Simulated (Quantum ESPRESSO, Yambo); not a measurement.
A series of runs on LiF (Griceite).

The structure is cubic, space group Fm-3m (No. 225). The conventional cell has a = 4.028 Å, b = 4.028 Å, c = 4.028 Å, α = 90.00°, β = 90.00°, γ = 90.00°. Nearest to Li lie 6 F at 2.01 Å. Nearest to F lie 6 Li at 2.01 Å. Farther neighbours and most contacts between anions are not listed.

```cif
data_structure
_symmetry_space_group_name_H-M 'P 1'
_symmetry_Int_Tables_number 1
_cell_length_a 2.8482
_cell_length_b 2.8482
_cell_length_c 2.8482
_cell_angle_alpha 60.000
_cell_angle_beta 60.000
_cell_angle_gamma 60.000
_cell_volume 16.34
loop_
_atom_site_label
_atom_site_type_symbol
_atom_site_fract_x
_atom_site_fract_y
_atom_site_fract_z
_atom_site_occupancy
Li1 Li 0.00000 0.00000 0.00000 1
F2 F 0.50000 0.50000 0.50000 1
```

The cell and positions come from the Crystallography Open Database and are kept as given unless a step says otherwise.

G0W0 on PBE (4×4×4 mesh, Godby-Needs plasmon pole) with the screening cutoff raised and the other setting held. Program: Yambo 5.3.0.

| run | 1000 × cutoff^(−3/2) (eV^(−3/2)) | G0W0 gap (eV) |
| --- | --- | --- |
| 53 bands, screening to 442.2 eV | 0.1075 | 13.238 |
| 53 bands, screening to 285.7 eV | 0.2071 | 13.238 |
| 53 bands, screening to 142.9 eV | 0.5854 | 13.171 |
| 53 bands, screening to 88.4 eV | 1.203 | 13.144 |

**Question.** Fit the values against 1000 × cutoff^(−3/2) by a straight line and predict the withheld run, 53 bands, screening to 353.7 eV (1000 × cutoff^(−3/2) = 0.1503). How good is the prediction?

Least squares: the means are x = 0.5258 and y = 13.198 eV; Σ(x − x̄)(y − ȳ) = -0.06748 and Σ(x − x̄)² = 0.7389, so the slope is -0.09132.

G0W0: 13.246 −0.0913 x eV, with an r.m.s. residual of 0.013 eV. It predicts 13.232 eV; the run gave 13.239 eV, a miss of +0.007 eV, 7 % of the range of the series. The prediction is good.

With all rows in place the slope between neighbours lies between -0.1755 and +0.03248, so the series is no line and its intercept is not to be trusted.

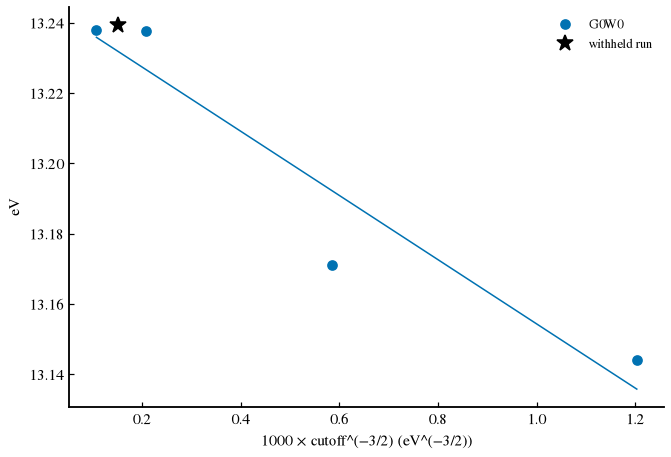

The fit and the withheld run.

Bands and cutoff are coupled, so one setting never gives the basis limit.

Limits: not at the basis limit; coarse k mesh.

Measured cost of this study's runs, whether or not they are used above (PBE, LiF, 2 atoms, cutoff 72 Ry), all on 8 MPI ranks of Arm Neoverse V1, shared host:

| program | run | k-mesh | bands | wall time |
| --- | --- | --- | --- | --- |
| Quantum ESPRESSO's pw.x | SCF | 8×8×8 | – | 2.1 s |
| Quantum ESPRESSO's pw.x | states at fixed density | 4×4×4 | 197 | 5.6 s |

Each time is that of one step. Some steps read the files of earlier runs, which need not all be listed here.

[Paths, hosts, dates, memory and timing lines, banners, echoed tables and standing remarks are left out of the program output.]

[Logs are printed without paths, hosts, clocks, repeated set-up lines and the standing remarks that a program may print on its own settings, such as how far it seeks lower states.]

[Runs of the session that timed out or met a known fault of the program may be left out.]

[Hosts, paths, dates, database ids (printed as entryN), source tags and the programs' standing remarks are cut or masked in the printed files.]

[This study's Quantum ESPRESSO runs used version 7.5.]
